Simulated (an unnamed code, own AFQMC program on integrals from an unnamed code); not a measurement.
**CrC2NH6O2F (singlet): AFQMC on the coupled-cluster ladder, def2-SVP**

How near does AFQMC come to the top of the ladder for CrC2NH6O2F (singlet)?

Method: def2-SVP, frozen cores; program: unnamed code, Gaussian basis, and an in-house AFQMC program on its integrals; all values are calculated.

The runs, in order: PBE (unrestricted); CCSD(T) on RHF; r2SCAN (unrestricted); PBE0 (unrestricted); B3LYP (unrestricted); CCSD(T) on RHF; MP2 on RHF; PBE (unrestricted); r2SCAN (unrestricted); PBE0 (unrestricted); B3LYP (unrestricted); wB97M-V (unrestricted); wB97M-V (unrestricted); B2PLYP (unrestricted); B2PLYP (unrestricted); Phaseless AFQMC, single-determinant trial on RHF; UHF; CCSD(T) on UHF; Phaseless AFQMC, CISD trial on UHF; Phaseless AFQMC, single-determinant trial on UHF.

31 further runs of the same task are left out: 6 that didn't finish, 25 set aside as unsound or not needed.

## Step 1: The system

The geometry is a PBE0/def2-SVP stationary point (not a proven minimum).

13 atoms, charge 0, spin multiplicity 1.

Atoms are counted from 1 here; the program's logs count them from 0.

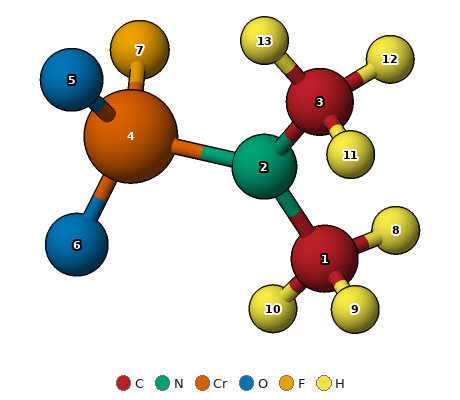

The geometry (carbon red, nitrogen teal, chromium orange, oxygen blue, fluorine amber, hydrogen yellow); atoms are numbered from 1 in the order of the file.

As a file:

```mol
C2H6CrFNO2
  3D, bonds by distance, orders not assigned

 13 12  0  0  0  0  0  0  0  0999 V2000
   -0.5519   -0.1341    1.3768 C   0  0
    0.0323   -0.0505    0.0606 N   0  0
    1.0852   -0.9965   -0.2175 C   0  0
   -0.4907    1.1448   -1.1232 Cr  0  0
    0.7181    1.4652   -2.0223 O   0  0
   -1.0041    2.3717   -0.3463 O   0  0
   -1.7595    0.4542   -2.0536 F   0  0
   -1.1039   -1.0846    1.4909 H   0  0
    0.2379   -0.1043    2.1491 H   0  0
   -1.2504    0.6952    1.5434 H   0  0
    1.8531   -0.9593    0.5763 H   0  0
    0.6784   -2.0233   -0.2499 H   0  0
    1.5554   -0.7786   -1.1844 H   0  0
  1  2  8  0
  1  8  8  0
  1  9  8  0
  1 10  8  0
  2  3  8  0
  2  4  8  0
  3 11  8  0
  3 12  8  0
  3 13  8  0
  4  5  8  0
  4  6  8  0
  4  7  8  0
M  END
```

## Step 2: PBE (unrestricted)

in.yaml

```yaml
crystal:
  periodic: [false, false, false]
  atoms:
    - {symbol: C, position_ang: [-0.551906, -0.134145, 1.376849]}
    - {symbol: N, position_ang: [0.032324, -0.050473, 0.060623]}
    - {symbol: C, position_ang: [1.085204, -0.996467, -0.217458]}
    - {symbol: Cr, position_ang: [-0.490653, 1.144837, -1.123158]}
    - {symbol: O, position_ang: [0.718129, 1.465198, -2.022320]}
    - {symbol: O, position_ang: [-1.004069, 2.371715, -0.346350]}
    - {symbol: F, position_ang: [-1.759504, 0.454246, -2.053576]}
    - {symbol: H, position_ang: [-1.103903, -1.084556, 1.490852]}
    - {symbol: H, position_ang: [0.237878, -0.104291, 2.149107]}
    - {symbol: H, position_ang: [-1.250375, 0.695164, 1.543441]}
    - {symbol: H, position_ang: [1.853082, -0.959265, 0.576252]}
    - {symbol: H, position_ang: [0.678429, -2.023344, -0.249924]}
    - {symbol: H, position_ang: [1.555363, -0.778619, -1.184357]}
basis:
  gaussian: {orbitals: def2-SVP}
magnetization: {spin_polarized: true, initial_magnetization: 0}
hamiltonian: {xc: {name: PBE}}
output: {orbitals: {seedname: orbitals}}
```

The run is started by

```console
dft run in.yaml --threads 1 --pin off --events-out ev --progress --plain --max-ram 8192MiB --backend cpu
```

What it wrote:

```text
Functional definition: PBE
  name "PBE"
  cite "Perdew, Burke & Ernzerhof, Phys. Rev. Lett. 77, 3865 (1996) doi:10.1103/PhysRevLett.77.3865"
  parent pbe
  parameter kappa = 0.804
  parameter beta = 0.06672455060314922
  exchange = pbe_x(kappa = kappa, mu = beta*pi^2/3)
  correlation = pbe_c(beta = beta)
1667 factors; their error is unknown
mean field evaluation 1: about -38850.6407 eV, gradient 7.2e1 eV
mean field evaluation 2: about -38486.2503 eV, gradient 2.7e2 eV
mean field evaluation 4: about -38867.9650 eV, gradient 1.3e1 eV
mean field evaluation 8: about -38868.6340 eV, gradient 1.3e0 eV
mean field evaluation 16: about -38868.5676 eV, gradient 1.9e-1 eV
mean field -38868.56773209 eV, -1428.3935180927 hartree, gradient 4.9e-5 eV, S^2 0.000000; 0 other end points of the search recorded, 0 dependent functions left out
reference -38868.56781631 eV, -1428.3935211878 hartree; 37, 37 occupied and 108, 108 virtual orbitals, 1667 factors
Total energy: -38868.56781631 eV, -1428.3935211878 hartree
```

It took 9.5 s on 1 thread of AMD EPYC 7R13 (Zen 3), shared host; peak memory 0.74 GiB.

From the report: ⟨S²⟩ of the determinant 0.000 (pure singlet: 0.00).

## Step 3: CCSD(T) on RHF

in.yaml, as its differences from that of step 2:

```diff
@@ -18,4 +18,3 @@
   gaussian: {orbitals: def2-SVP}
-magnetization: {spin_polarized: true, initial_magnetization: 0}
-hamiltonian: {xc: {name: PBE}}
-output: {orbitals: {seedname: orbitals}}
+magnetization: {spin_polarized: false}
+correlation: {method: ccsd_t, electrons: outside_noble_gas, hamiltonian_folder: ham}
```

The run is started by

```console
dft run in.yaml --threads 1 --pin off --events-out ev --progress --plain --max-ram 24576MiB --backend cuda --devices 0, --max-vram 18GiB
```

What it wrote, cut to the lines that bear on the results:

```text
Functional definition: HF
  name "HF"
  cite "Fock, Z. Phys. 61, 126 (1930) doi:10.1007/BF01340294"
  parent pbe
[...]
1489 factors; integrals over basis functions are off by at most 1.4e-3 eV
[...]
mean field -38787.68584583 eV, -1425.4211635967 hartree, gradient 2.3e-6 eV, S^2 0.000000; 0 other end points of the search recorded, 0 dependent functions left out; unrestricted orbitals would lower it
[...]
unrestricted determinant -38791.26551408 eV, -1425.5527139783 hartree, S^2 2.2489
15 core orbitals not correlated: weight in the atoms' cores, before any rotation towards them, 0.994 or more for the frozen orbitals, at most 0.004 for the correlated occupied ones
reference -38787.68584583 eV, -1425.4211635967 hartree; 22, 22 occupied and 108, 108 virtual orbitals, 1489 factors
second order -43.82803606 eV of doubles, -0.00000000 eV of singles
cycle   1  -30.94621836 eV  change     1.3e1 eV  update   6.6e-1
[...]
cycle  16  -38.67744287 eV  change    9.4e-7 eV  update   2.5e-5
perturbative correction -2.80110240 eV, -0.1029386144 hartree
WARN: the results are in doubt because among natural orbitals full CI differs from the method by -0.087 eV
Total energy: -38829.16439110 eV, -1426.9454720199 hartree
In doubt: among natural orbitals full CI differs from the method by -0.087 eV
```

Run time: 18 s. Hardware: 1 × NVIDIA H100 80GB HBM3 with 1 thread of AMD EPYC 7R13 (Zen 3), shared host; peak host memory 0.84 GiB.

From the report: correlation -41.4785 eV; T1 0.032; largest double amplitude 0.09. The program marks this result as in doubt; its last lines say why.

This run also writes the integrals to the folder ham.

## Step 4: r2SCAN (unrestricted)

in.yaml, as its differences from that of step 3:

```diff
@@ -18,3 +18,3 @@
   gaussian: {orbitals: def2-SVP}
-magnetization: {spin_polarized: false}
-correlation: {method: ccsd_t, electrons: outside_noble_gas, hamiltonian_folder: ham}
+magnetization: {spin_polarized: true, initial_magnetization: 0}
+hamiltonian: {xc: {name: r2SCAN}}
```

The run is started by

```console
dft run in.yaml --threads 1 --pin off --events-out ev --progress --plain --max-ram 8192MiB --backend cpu
```

What it wrote:

```text
Functional definition: r2SCAN
  name "r2SCAN"
  cite "Furness, Kaplan, Ning, Perdew & Sun, J. Phys. Chem. Lett. 11, 8208 (2020) doi:10.1021/acs.jpclett.0c02405"
  cite "Furness, Kaplan, Ning, Perdew & Sun, J. Phys. Chem. Lett. 11, 9248 (2020) doi:10.1021/acs.jpclett.0c03077"
  parent r2scan
  parameter k0 = 0.174
  parameter k1 = 0.065
  parameter a1 = 4.9479
  exchange = r2scan_x(k0 = k0, k1 = k1, a1 = a1)
  correlation = r2scan_c
1667 factors; their error is unknown
mean field evaluation 1: about -38862.3554 eV, gradient 7.2e1 eV
mean field evaluation 2: about -38496.4941 eV, gradient 2.7e2 eV
mean field evaluation 4: about -38879.1350 eV, gradient 1.1e1 eV
mean field evaluation 8: about -38879.6763 eV, gradient 1.1e0 eV
mean field evaluation 16: about -38879.6197 eV, gradient 1.9e-1 eV
mean field -38879.61987507 eV, -1428.7996768560 hartree, gradient 4.6e-5 eV, S^2 0.000000; 1 other end points of the search recorded, 0 dependent functions left out
reference -38879.61992250 eV, -1428.7996785991 hartree; 37, 37 occupied and 108, 108 virtual orbitals, 1667 factors
Total energy: -38879.61992250 eV, -1428.7996785991 hartree
```

It took 23 s on 1 thread of AMD EPYC 7R13 (Zen 3), shared host; peak memory 0.74 GiB.

From the report: ⟨S²⟩ of the determinant 0.000 (pure singlet: 0.00).

## Step 5: PBE0 (unrestricted)

in.yaml, as its differences from that of step 4:

```diff
@@ -19,2 +19,3 @@
 magnetization: {spin_polarized: true, initial_magnetization: 0}
-hamiltonian: {xc: {name: r2SCAN}}
+hamiltonian: {xc: {name: PBE0}}
+output: {orbitals: {seedname: orbitals}}
```

The command is unchanged.

What it wrote:

```text
Functional definition: PBE0
  name "PBE0"
  cite "Adamo & Barone, J. Chem. Phys. 110, 6158 (1999) doi:10.1063/1.478522"
  cite "Perdew, Burke & Ernzerhof, Phys. Rev. Lett. 77, 3865 (1996) doi:10.1103/PhysRevLett.77.3865"
  parent pbe
  parameter a = 0.25
  parameter kappa = 0.804
  parameter beta = 0.06672455060314922
  exchange = (1 - a)*pbe_x(kappa = kappa, mu = beta*pi^2/3) + a*exact_x
  correlation = pbe_c(beta = beta)
1489 factors; integrals over basis functions are off by at most 1.4e-3 eV
mean field evaluation 1: about -38848.5097 eV, gradient 7.3e1 eV
mean field evaluation 2: about -38539.5677 eV, gradient 2.7e2 eV
mean field evaluation 4: about -38865.6434 eV, gradient 1.2e1 eV
mean field evaluation 8: about -38866.1747 eV, gradient 1.4e0 eV
mean field evaluation 16: about -38866.4949 eV, gradient 9.2e-3 eV
mean field -38866.49494409 eV, -1428.3173445387 hartree, gradient 2.6e-5 eV, S^2 0.000000; 1 other end points of the search recorded, 0 dependent functions left out
reference -38866.49500945 eV, -1428.3173469409 hartree; 37, 37 occupied and 108, 108 virtual orbitals, 1489 factors
Total energy: -38866.49500945 eV, -1428.3173469409 hartree
```

Wall time 19 s (1 thread of AMD EPYC 7R13 (Zen 3), shared host); peak memory 0.74 GiB.

From the report: ⟨S²⟩ of the determinant 0.000 (pure singlet: 0.00).

## Step 6: B3LYP (unrestricted)

in.yaml, as its differences from that of step 5:

```diff
@@ -19,3 +19,2 @@
 magnetization: {spin_polarized: true, initial_magnetization: 0}
-hamiltonian: {xc: {name: PBE0}}
-output: {orbitals: {seedname: orbitals}}
+hamiltonian: {xc: {name: B3LYP}}
```

The command is unchanged.

What it wrote, cut to the lines that bear on the results:

```text
Functional definition: B3LYP
  name "B3LYP"
  cite "Stephens, Devlin, Chabalowski & Frisch, J. Phys. Chem. 98, 11623 (1994) doi:10.1021/j100096a001"
  cite "Becke, Phys. Rev. A 38, 3098 (1988) doi:10.1103/PhysRevA.38.3098"
  cite "Lee, Yang & Parr, Phys. Rev. B 37, 785 (1988) doi:10.1103/PhysRevB.37.785"
  cite "Vosko, Wilk & Nusair, Can. J. Phys. 58, 1200 (1980) doi:10.1139/p80-159"
[...]
1489 factors; integrals over basis functions are off by at most 1.4e-3 eV
[...]
mean field -38884.59552642 eV, -1428.9825286705 hartree, gradient 4.1e-5 eV, S^2 0.000000; 1 other end points of the search recorded, 0 dependent functions left out
reference -38884.59586862 eV, -1428.9825412459 hartree; 37, 37 occupied and 108, 108 virtual orbitals, 1489 factors
Total energy: -38884.59586862 eV, -1428.9825412459 hartree
```

Run time: 15 s. Hardware: 1 thread of AMD EPYC 7R13 (Zen 3), shared host; peak memory 0.74 GiB.

From the report: ⟨S²⟩ of the determinant 0.000 (pure singlet: 0.00).

## Step 7: CCSD(T) on RHF

in.yaml, as its differences from that of step 6:

```diff
@@ -17,4 +17,4 @@
 basis:
-  gaussian: {orbitals: def2-SVP}
-magnetization: {spin_polarized: true, initial_magnetization: 0}
-hamiltonian: {xc: {name: B3LYP}}
+  gaussian: {orbitals: def2-TZVPP}
+magnetization: {spin_polarized: false}
+correlation: {method: ccsd_t, electrons: outside_noble_gas}
```

The run is started by

```console
dft run in.yaml --threads 1 --pin off --events-out ev --progress --plain --max-ram 24576MiB --backend cuda --devices 0, --max-vram 18GiB
```

What it wrote, cut to the lines that bear on the results:

```text
Functional definition: HF
  name "HF"
  cite "Fock, Z. Phys. 61, 126 (1930) doi:10.1007/BF01340294"
  parent pbe
[...]
2119 factors; integrals over basis functions are off by at most 1.1e-3 eV
[...]
mean field -38805.38252134 eV, -1426.0715044264 hartree, gradient 2.0e-6 eV, S^2 0.000000; 0 other end points of the search recorded, 0 dependent functions left out; unrestricted orbitals would lower it
[...]
unrestricted determinant -38808.39979743 eV, -1426.1823872774 hartree, S^2 2.1624
15 core orbitals not correlated: weight in the atoms' cores, before any rotation towards them, 0.993 or more for the frozen orbitals, at most 0.004 for the correlated occupied ones
reference -38805.38252134 eV, -1426.0715044264 hartree; 22, 22 occupied and 297, 297 virtual orbitals, 2119 factors
second order -51.75300507 eV of doubles, -0.00000000 eV of singles
cycle   1  -38.07070721 eV  change     1.4e1 eV  update   6.6e-1
[...]
cycle  17  -46.17271788 eV  change    5.2e-5 eV  update   1.7e-5
perturbative correction -3.68026279 eV, -0.1352471629 hartree
Total energy: -38855.23550202 eV, -1427.9035676745 hartree
```

Wall time 51 s (1 × NVIDIA H100 80GB HBM3 with 1 thread of AMD EPYC 7R13 (Zen 3), shared host); peak host memory 1.3 GiB.

From the report: correlation -49.8530 eV; T1 0.033; largest double amplitude 0.08.

## Step 8: MP2 on RHF

in.yaml, as its differences from that of step 7:

```diff
@@ -17,4 +17,4 @@
 basis:
-  gaussian: {orbitals: def2-TZVPP}
+  gaussian: {orbitals: "def2-QZVPP.json"}
 magnetization: {spin_polarized: false}
-correlation: {method: ccsd_t, electrons: outside_noble_gas}
+correlation: {method: mp2, electrons: outside_noble_gas}
```

The command is unchanged.

What it wrote, cut to the lines that bear on the results:

```text
Functional definition: HF
  name "HF"
  cite "Fock, Z. Phys. 61, 126 (1930) doi:10.1007/BF01340294"
  parent pbe
[...]
3799 factors; integrals over basis functions are off by at most 9.6e-4 eV
[...]
mean field -38806.44807677 eV, -1426.1106628661 hartree, gradient 2.2e-6 eV, S^2 0.000000; 0 other end points of the search recorded, 0 dependent functions left out; unrestricted orbitals would lower it
[...]
unrestricted determinant -38809.46066476 eV, -1426.2213734327 hartree, S^2 2.1634
15 core orbitals not correlated: weight in the atoms' cores, before any rotation towards them, 0.993 or more for the frozen orbitals, at most 0.004 for the correlated occupied ones
reference -38806.44807677 eV, -1426.1106628661 hartree; 22, 22 occupied and 578, 578 virtual orbitals, 3799 factors
second order -54.70535846 eV of doubles, -0.00000000 eV of singles
Total energy: -38861.15343523 eV, -1428.1210477089 hartree
```

Run time: 14 s. Hardware: 1 × NVIDIA H100 80GB HBM3 with 1 thread of AMD EPYC 7R13 (Zen 3), shared host; peak host memory 1.2 GiB.

## Step 9: PBE (unrestricted)

in.yaml, as its differences from that of step 8:

```diff
@@ -17,4 +17,5 @@
 basis:
-  gaussian: {orbitals: "def2-QZVPP.json"}
-magnetization: {spin_polarized: false}
-correlation: {method: mp2, electrons: outside_noble_gas}
+  gaussian: {orbitals: def2-TZVP}
+magnetization: {spin_polarized: true, initial_magnetization: 0}
+hamiltonian: {xc: {name: PBE}}
+output: {orbitals: {seedname: orbitals}}
```

Launched as before.

What it wrote:

```text
Functional definition: PBE
  name "PBE"
  cite "Perdew, Burke & Ernzerhof, Phys. Rev. Lett. 77, 3865 (1996) doi:10.1103/PhysRevLett.77.3865"
  parent pbe
  parameter kappa = 0.804
  parameter beta = 0.06672455060314922
  exchange = pbe_x(kappa = kappa, mu = beta*pi^2/3)
  correlation = pbe_c(beta = beta)
1666 factors; their error is unknown
mean field evaluation 1: about -38860.6861 eV, gradient 8.7e1 eV
mean field evaluation 2: about -38400.8404 eV, gradient 4.0e2 eV
mean field evaluation 4: about -38864.5234 eV, gradient 9.0e1 eV
mean field evaluation 8: about -38885.0423 eV, gradient 3.0e0 eV
mean field evaluation 16: about -38885.0376 eV, gradient 4.7e-4 eV
mean field -38885.03758908 eV, -1428.9987741736 hartree, gradient 2.9e-5 eV, S^2 0.000000; 0 other end points of the search recorded, 0 dependent functions left out
reference -38885.03765001 eV, -1428.9987764128 hartree; 37, 37 occupied and 230, 230 virtual orbitals, 1666 factors
Total energy: -38885.03765001 eV, -1428.9987764128 hartree
```

Run time: 4.4 s. Hardware: 1 × NVIDIA H100 80GB HBM3 with 1 thread of AMD EPYC 7R13 (Zen 3), shared host; peak host memory 0.89 GiB.

From the report: ⟨S²⟩ of the determinant 0.000 (pure singlet: 0.00).

## Step 10: r2SCAN (unrestricted)

in.yaml, as its differences from that of step 9:

```diff
@@ -19,3 +19,2 @@
 magnetization: {spin_polarized: true, initial_magnetization: 0}
-hamiltonian: {xc: {name: PBE}}
-output: {orbitals: {seedname: orbitals}}
+hamiltonian: {xc: {name: r2SCAN}}
```

Launched as before.

What it wrote:

```text
Functional definition: r2SCAN
  name "r2SCAN"
  cite "Furness, Kaplan, Ning, Perdew & Sun, J. Phys. Chem. Lett. 11, 8208 (2020) doi:10.1021/acs.jpclett.0c02405"
  cite "Furness, Kaplan, Ning, Perdew & Sun, J. Phys. Chem. Lett. 11, 9248 (2020) doi:10.1021/acs.jpclett.0c03077"
  parent r2scan
  parameter k0 = 0.174
  parameter k1 = 0.065
  parameter a1 = 4.9479
  exchange = r2scan_x(k0 = k0, k1 = k1, a1 = a1)
  correlation = r2scan_c
1666 factors; their error is unknown
mean field evaluation 1: about -38873.2458 eV, gradient 8.6e1 eV
mean field evaluation 2: about -38418.7789 eV, gradient 4.0e2 eV
mean field evaluation 4: about -38884.3517 eV, gradient 6.3e1 eV
mean field evaluation 8: about -38896.1688 eV, gradient 2.5e0 eV
mean field evaluation 16: about -38896.1606 eV, gradient 6.3e-3 eV
mean field -38896.16058082 eV, -1429.4075365806 hartree, gradient 7.3e-6 eV, S^2 0.000000; 1 other end points of the search recorded, 0 dependent functions left out
reference -38896.16060171 eV, -1429.4075373482 hartree; 37, 37 occupied and 230, 230 virtual orbitals, 1666 factors
Total energy: -38896.16060171 eV, -1429.4075373482 hartree
```

It took 4.3 s on 1 × NVIDIA H100 80GB HBM3 with 1 thread of AMD EPYC 7R13 (Zen 3), shared host; peak host memory 0.98 GiB.

From the report: ⟨S²⟩ of the determinant 0.000 (pure singlet: 0.00).

## Step 11: PBE0 (unrestricted)

in.yaml, as its differences from that of step 10:

```diff
@@ -19,2 +19,3 @@
 magnetization: {spin_polarized: true, initial_magnetization: 0}
-hamiltonian: {xc: {name: r2SCAN}}
+hamiltonian: {xc: {name: PBE0}}
+output: {orbitals: {seedname: orbitals}}
```

The command is unchanged.

What it wrote:

```text
Functional definition: PBE0
  name "PBE0"
  cite "Adamo & Barone, J. Chem. Phys. 110, 6158 (1999) doi:10.1063/1.478522"
  cite "Perdew, Burke & Ernzerhof, Phys. Rev. Lett. 77, 3865 (1996) doi:10.1103/PhysRevLett.77.3865"
  parent pbe
  parameter a = 0.25
  parameter kappa = 0.804
  parameter beta = 0.06672455060314922
  exchange = (1 - a)*pbe_x(kappa = kappa, mu = beta*pi^2/3) + a*exact_x
  correlation = pbe_c(beta = beta)
1726 factors; their error is unknown
mean field evaluation 1: about -38860.7249 eV, gradient 8.6e1 eV
mean field evaluation 2: about -38464.0075 eV, gradient 4.0e2 eV
mean field evaluation 4: about -38881.1010 eV, gradient 2.6e1 eV
mean field evaluation 8: about -38882.8284 eV, gradient 6.0e-1 eV
mean field evaluation 16: about -38882.9778 eV, gradient 7.5e-4 eV
mean field evaluation 32: about -38882.9046 eV, gradient 1.7e0 eV
mean field -38882.97776020 eV, -1428.9230768583 hartree, gradient 6.0e-6 eV, S^2 0.000000; 1 other end points of the search recorded, 0 dependent functions left out
reference -38882.97780276 eV, -1428.9230784226 hartree; 37, 37 occupied and 230, 230 virtual orbitals, 1726 factors
Total energy: -38882.97780276 eV, -1428.9230784226 hartree
```

Run time: 5 s. Hardware: 1 × NVIDIA H100 80GB HBM3 with 1 thread of AMD EPYC 7R13 (Zen 3), shared host; peak host memory 0.96 GiB.

From the report: ⟨S²⟩ of the determinant 0.000 (pure singlet: 0.00).

## Step 12: B3LYP (unrestricted)

in.yaml, as its differences from that of step 11:

```diff
@@ -19,3 +19,2 @@
 magnetization: {spin_polarized: true, initial_magnetization: 0}
-hamiltonian: {xc: {name: PBE0}}
-output: {orbitals: {seedname: orbitals}}
+hamiltonian: {xc: {name: B3LYP}}
```

Launched as before.

What it wrote, cut to the lines that bear on the results:

```text
Functional definition: B3LYP
  name "B3LYP"
  cite "Stephens, Devlin, Chabalowski & Frisch, J. Phys. Chem. 98, 11623 (1994) doi:10.1021/j100096a001"
  cite "Becke, Phys. Rev. A 38, 3098 (1988) doi:10.1103/PhysRevA.38.3098"
  cite "Lee, Yang & Parr, Phys. Rev. B 37, 785 (1988) doi:10.1103/PhysRevB.37.785"
  cite "Vosko, Wilk & Nusair, Can. J. Phys. 58, 1200 (1980) doi:10.1139/p80-159"
[...]
1723 factors; their error is unknown
[...]
mean field -38901.33787576 eV, -1429.5977986601 hartree, gradient 3.7e-5 eV, S^2 0.000000; 1 other end points of the search recorded, 0 dependent functions left out
reference -38901.33819259 eV, -1429.5978103036 hartree; 37, 37 occupied and 230, 230 virtual orbitals, 1723 factors
Total energy: -38901.33819259 eV, -1429.5978103036 hartree
```

Run time: 3.5 s. Hardware: 1 × NVIDIA H100 80GB HBM3 with 1 thread of AMD EPYC 7R13 (Zen 3), shared host; peak host memory 0.91 GiB.

From the report: ⟨S²⟩ of the determinant 0.000 (pure singlet: 0.00).

## Step 13: wB97M-V (unrestricted)

in.yaml, as its differences from that of step 12:

```diff
@@ -19,2 +19,3 @@
 magnetization: {spin_polarized: true, initial_magnetization: 0}
-hamiltonian: {xc: {name: B3LYP}}
+hamiltonian: {xc: {name: wB97M-V}}
+output: {orbitals: {seedname: orbitals}}
```

Launched as before.

What it wrote, cut to the lines that bear on the results:

```text
Functional definition: wB97M-V
  name "wB97M-V"
  cite "Mardirossian & Head-Gordon, J. Chem. Phys. 144, 214110 (2016) doi:10.1063/1.4952647"
  cite "Becke, J. Chem. Phys. 107, 8554 (1997) doi:10.1063/1.475007"
  cite "Vydrov & Van Voorhis, J. Chem. Phys. 133, 244103 (2010) doi:10.1063/1.3521275"
  # Of w^i u^j: cxij and so on, Table III.
[...]
  gx(w, u) = 1 - cx + cx01*u + cx10*w
  gss(w, u) = css00 + css04*u^4 + css10*w + css20*w^2 + css43*w^4*u^3
  gos(w, u) = cos00 + cos10*w + (cos20 + cos21*u)*w^2 + (cos60 + cos61*u)*w^6
[...]
      + integral(e_c_pw_mod_opposite_spin*gos(b97_w_opposite, b97_u_opposite)) + vv10(b, c)
1696 factors; their error is unknown
409 factors; integrals over basis functions are off by at most 1.2e-5 eV
[...]
mean field -38894.21597677 eV, -1429.3360736998 hartree, gradient 2.3e-5 eV, S^2 0.000000; 1 other end points of the search recorded, 0 dependent functions left out
reference -38894.21604673 eV, -1429.3360762709 hartree; 37, 37 occupied and 230, 230 virtual orbitals, 1696 factors
Total energy: -38894.21604673 eV, -1429.3360762709 hartree
```

It took 12 s on 1 × NVIDIA H100 80GB HBM3 with 1 thread of AMD EPYC 7R13 (Zen 3), shared host; peak host memory 1.2 GiB.

From the report: ⟨S²⟩ of the determinant 0.000 (pure singlet: 0.00).

[end of part 1 of 2]
